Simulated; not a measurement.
## Electronic structure of GaP in real space

The calculation's input:

```
crystal:
  lattice:
    - [0.1008804741, 2.7525368112, 2.8260295441]
    - [2.9269100182, 0.0, 2.9269100182]
    - [2.8260295441, 2.7525368112, 0.1008804741]
  atoms:
    - { symbol: Ga, position: [0.0, 0.0, 0.0] }
    - { symbol: P, position: [0.75, 0.75, 0.75] }
basis:
  ecutwfc: 420
kpoints:
  mp_grid: { grid: [8, 8, 8] }
hamiltonian:
  xc: pbe
scf:
  occupations: { method: gaussian, width: 0.05 }
output:
  forces: true
  stress: true
  eigenvalues: true
  write_density: true
  write_potential: true
  elf: true
  volumetric_format: npy
```

Launched as:

```sh
dft run input.yaml --threads 1 --pin off --max-ram 2048MiB --backend cpu --events-out ev --progress --plain --runs-dir out
```

Below, planes, directions and counts refer to the conventional cell (a = 3.85 Å, b = 4.14 Å, c = 5.51 Å, α = 90.00°, β = 90.00°, γ = 90.00°).

Space group Imm2; changed on purpose from its base cell (engineering shear strain xy -0.0733, equal normal strain along x and y +0.0267); not relaxed (largest force 0.4 eV/Å); computed pressure about −3 GPa in this cell.

Method: DFT PBE, scalar-relativistic, plane waves, PAW.

Core electrons are frozen (PAW), and the valence fields are smoothed inside the atomic spheres.

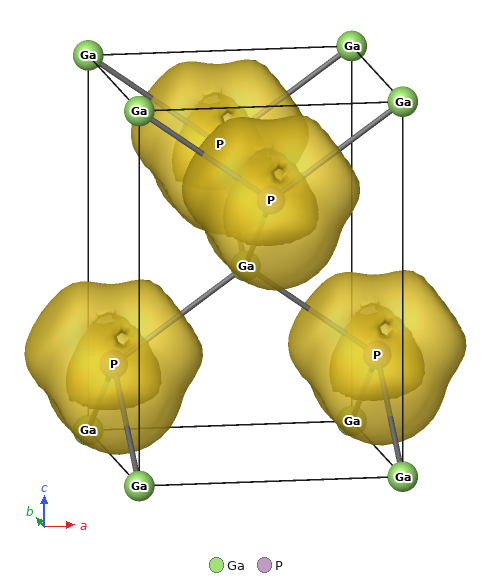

Figure 1. Isosurface of the electron localisation function at 0.7 (yellow), seen slightly off an axis. Core shells and regions of very low density are left out. Sticks mark near contacts.

**Describe the localisation domains.**

The ELF exceeds this value in two regions on P in which the atom's valence shell and bonds are merged, counted in one cell of 4 atoms. Any copies at cell faces, edges or corners count once. Along the contacts the grid gives the following. Ga–P (2.37 Å): the ELF peaks at about 0.90 in the valence shell of P, 0.9 Å from its nucleus, and is about 0.75 at the midpoint. Ga–P (2.49 Å): the ELF peaks at about 0.90 in the valence shell of P, 0.8 Å from its nucleus, and is about 0.75 at the midpoint.

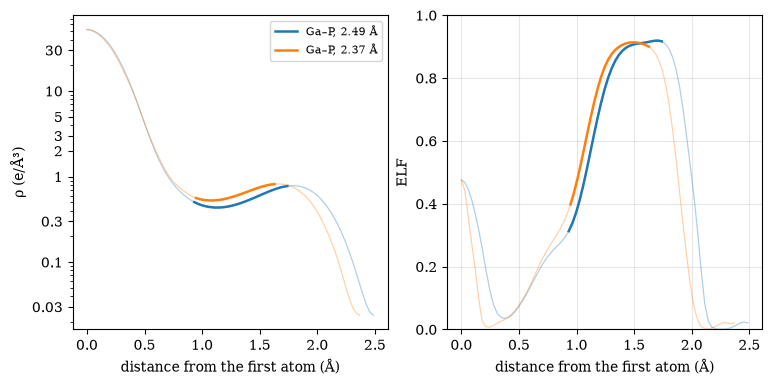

Figure 2. Valence pseudo-density and ELF along straight lines between neighbouring atoms. Thin, pale parts lie inside the atomic spheres.

**What can be read from the curves?**

Ga–P (2.49 Å): ρ is about 0.45 e/Å³ halfway; the ELF peaks at about 0.90 in the valence shell of P, 0.8 Å from its nucleus, and is about 0.75 at the midpoint.
Ga–P (2.37 Å): ρ is about 0.54 e/Å³ halfway; the ELF peaks at about 0.90 in the valence shell of P, 0.9 Å from its nucleus, and is about 0.75 at the midpoint.

**Does the calculation give a band gap?**

It is gapped, with a Kohn–Sham gap of 1.1 eV on the k-point mesh (the band edges may lie off the mesh, which would make the gap smaller).

Cost: the PBE single point behind this (2 atoms in its input) took 14 s of wall time on one thread of Arm Neoverse N1, with a peak memory of 0.35 GiB. The host was shared with other jobs. The program was a development build.
